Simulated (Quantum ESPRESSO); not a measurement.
# Dielectric function and optical constants of CsBr, part 3 of 3

Aim: the dielectric function of CsBr, and the optical constants that follow from it. The cell comes from an older database entry, whose edges can differ from later determinations, mostly by under a per cent.

Quantum ESPRESSO 7.5; DFT, PBE, plane waves with norm-conserving potentials (PseudoDojo), scalar-relativistic, independent-particle optical response without local fields and without the non-local commutator.

So far. Step 2 (Ground state): There is a gap, 4.53 eV on this mesh (points off the mesh can give less), so no carriers' term is needed.

The database entry behind the starting cell differs from later determinations by our own check (0.1 to 0.3 % short, probably kX units), so it need not match the best structure at ambient conditions.

## 5. Dielectric function (continued)

The Re ε, any direction by photon energy:

| photon energy (eV) | Re ε, any direction |
| --- | --- |
| 0 | 3.17 |
| 2 | 3.31 |
| 4 | 4.00 |
| 6 | 5.87 |
| 8 | 2.43 |
| 10 | 1.02 |
| 12 | 2.27 |
| 14 | 0.258 |
| 16 | -0.730 |
| 18 | -0.0142 |
| 20 | 0.0586 |
| 22 | 0.195 |

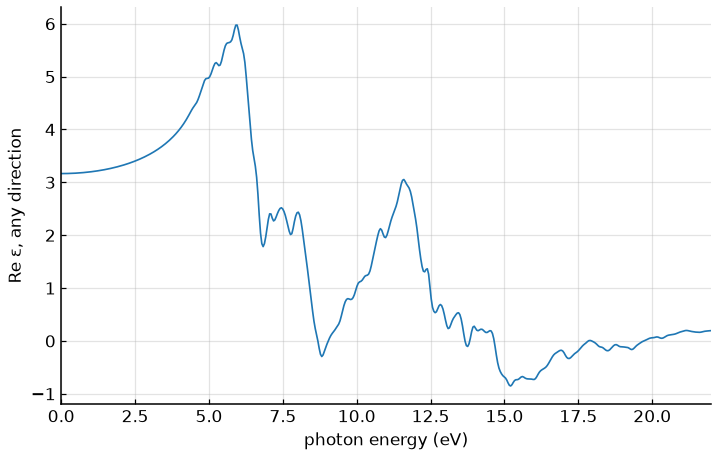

Re ε, any direction, plotted against photon energy.

The reflectivity at normal incidence, any direction has structure finer than the step of the table below, so its rows give means over 1 eV, whole bins alone (the curve runs from 0 to 22 eV). Peaks (eV: height): 6.7: 23.8, 8.8: 26.7, 13.7: 23.4, 16.0: 35.1, 17.2: 28.1, 18.5: 25.0, 19.4: 28.8.

Table of reflectivity at normal incidence, any direction by photon energy; means over each step:

| photon energy (eV) | reflectivity at normal incidence, any direction (%) |
| --- | --- |
| 1 | 8.01 |
| 2 | 8.46 |
| 3 | 9.37 |
| 4 | 11.2 |
| 5 | 14.9 |
| 6 | 20.9 |
| 7 | 19.2 |
| 8 | 19.9 |
| 9 | 21.0 |
| 10 | 6.75 |
| 11 | 6.88 |
| 12 | 17.3 |
| 13 | 20.2 |
| 14 | 20.4 |
| 15 | 28.4 |
| 16 | 32.7 |
| 17 | 25.6 |
| 18 | 20.5 |
| 19 | 24.4 |
| 20 | 20.4 |
| 21 | 14.5 |

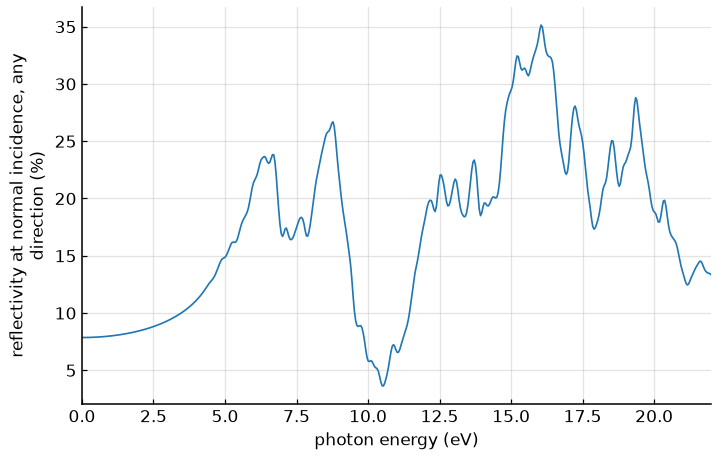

Reflectivity at normal incidence, any direction against photon energy.

The refractive index n and extinction k by photon energy:

| photon energy (eV) | n | k |
| --- | --- | --- |
| 0 | 1.78 | 0 |
| 2 | 1.82 | 0.00649 |
| 4 | 2.00 | 0.0270 |
| 6 | 2.51 | 0.668 |
| 8 | 1.83 | 0.962 |
| 10 | 1.13 | 0.514 |
| 12 | 1.80 | 0.988 |
| 14 | 1.15 | 1.03 |
| 16 | 0.587 | 1.04 |
| 18 | 0.631 | 0.642 |
| 20 | 0.476 | 0.410 |
| 22 | 0.497 | 0.228 |

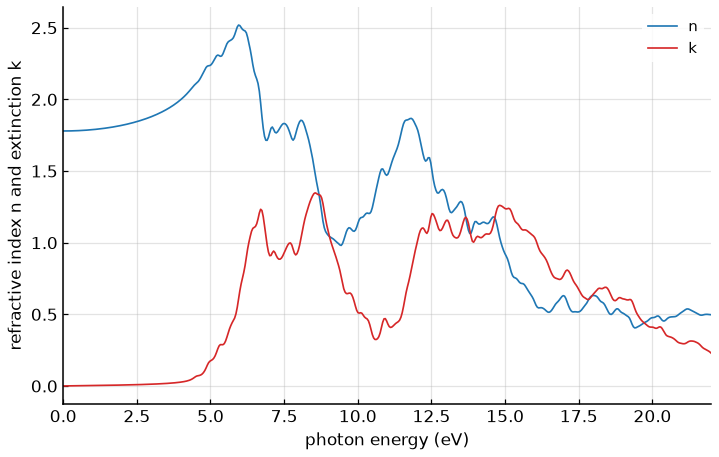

Refractive index n and extinction k against photon energy.

The loss function −Im 1/ε at q → 0, any direction has structure finer than the step of the table below, so its rows give means over 1 eV, whole bins alone (the curve runs from 0 to 22 eV). Peaks (eV: height): 9.5: 0.634, 20.4: 2.85, 21.6: 2.66.

Values under the direct gap are tails of Lorentzian lines. Table of loss function −Im 1/ε at q → 0, any direction by energy loss; means over each step:

| energy loss (eV) | loss function −Im 1/ε at q → 0, any direction |
| --- | --- |
| 1 | 0.00101 |
| 2 | 0.00217 |
| 3 | 0.00376 |
| 4 | 0.00751 |
| 5 | 0.0297 |
| 6 | 0.0795 |
| 7 | 0.190 |
| 8 | 0.205 |
| 9 | 0.432 |
| 10 | 0.483 |
| 11 | 0.205 |
| 12 | 0.205 |
| 13 | 0.336 |
| 14 | 0.407 |
| 15 | 0.416 |
| 16 | 0.660 |
| 17 | 1.07 |
| 18 | 1.30 |
| 19 | 1.67 |
| 20 | 2.57 |
| 21 | 2.51 |

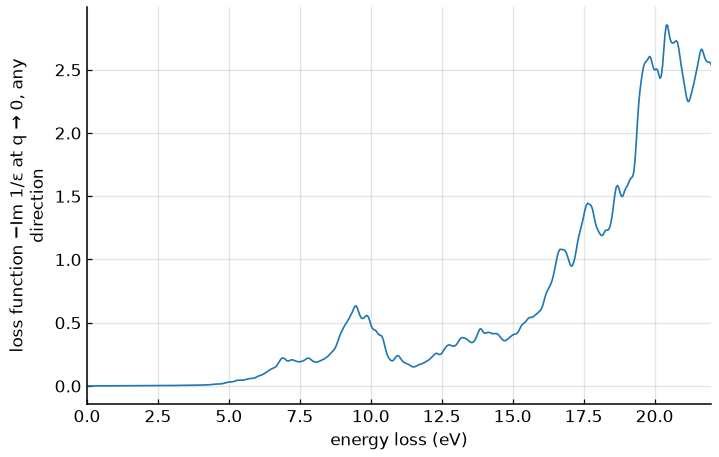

Loss function −Im 1/ε at q → 0, any direction, plotted against energy loss.

Optical constants at common wavelengths, from n + ik = √ε:

| wavelength (nm) | n | k | R (%) | 1/α |
| --- | --- | --- | --- | --- |
| 1064 | 1.79 | 0.003 | 8.0 | 25 µm |
| 800 | 1.80 | 0.005 | 8.2 | 14 µm |
| 450 | 1.86 | 0.011 | 9.1 | 3.4 µm |
| 405 | 1.88 | 0.013 | 9.4 | 2.5 µm |
| 308 | 2.00 | 0.028 | 11.2 | 882 nm |
| 248 | 2.24 | 0.175 | 14.9 | 113 nm |
| 193 | 2.26 | 1.094 | 23.5 | 14 nm |

Below the direct gap, k and the depth come from the tails of the Lorentzian lines, not from transitions.

Rows near the edge hang on the gap, which this functional as a rule makes too small, and phonon-assisted absorption is left out.

## 6. Summary of results

```yaml
electronic_dielectric_constant_eps_infinity_mean_over_x_y_and_z_by_symmetry_where_fewer_were_run_independent_particles: 3.17
main_peak_of_im_epsilon_first_axis: 6.65 eV
```

**Reading.** At this level (PBE, independent particles) CsBr has ε∞ = 3.17 and n = 1.79 at 1550 nm, and Im ε peaks at 6.6 eV. Distinct maxima of Im ε, read by a parabola through the highest points, lie at 6.65 eV (5.0), 8.34 eV (4.3), 12.10 eV (3.7) and 12.48 eV (3.7). Excitons and phonon-assisted transitions are missing, and so are local fields; PBE gaps are as a rule too small, which pulls the onset down and ε∞ up. Spin-orbit coupling is left out although heavy atoms are present. epsilon.x leaves out the commutator of the non-local potential, so its intensities are off, as a rule too high. The sum runs over mesh points, so small or evenly spaced maxima can still be ripples of the mesh.

Wall times in the study that this comes from, which may hold more runs than are used here (PBE, CsBr, 2 atoms, cutoff 70 Ry), all on 4 MPI ranks of Arm Neoverse V1, shared host:

| program | run | k-mesh | runs | wall time |
| --- | --- | --- | --- | --- |
| Quantum ESPRESSO's pw.x | SCF | 5×5×5 | 2 | 4 to 4.3 s each |
| Quantum ESPRESSO's pw.x | states at fixed density | 8×8×8 | 1 | 8.8 min |
| Quantum ESPRESSO's epsilon.x | dielectric function | 8×8×8 | 1 | 1.9 s |

Each time is that of one step. Some steps read the files of earlier runs, which need not all be listed here.

[Machine, clock, banner and «Message from routine» lines are left out of the logs.]

[Logs are printed without paths, hosts, clocks, repeated set-up lines and the standing remarks that a program may print on its own settings, such as how far it seeks lower states.]

[Hosts, paths, dates, database ids (printed as entryN), source tags and the programs' standing remarks are cut or masked in the printed files.]
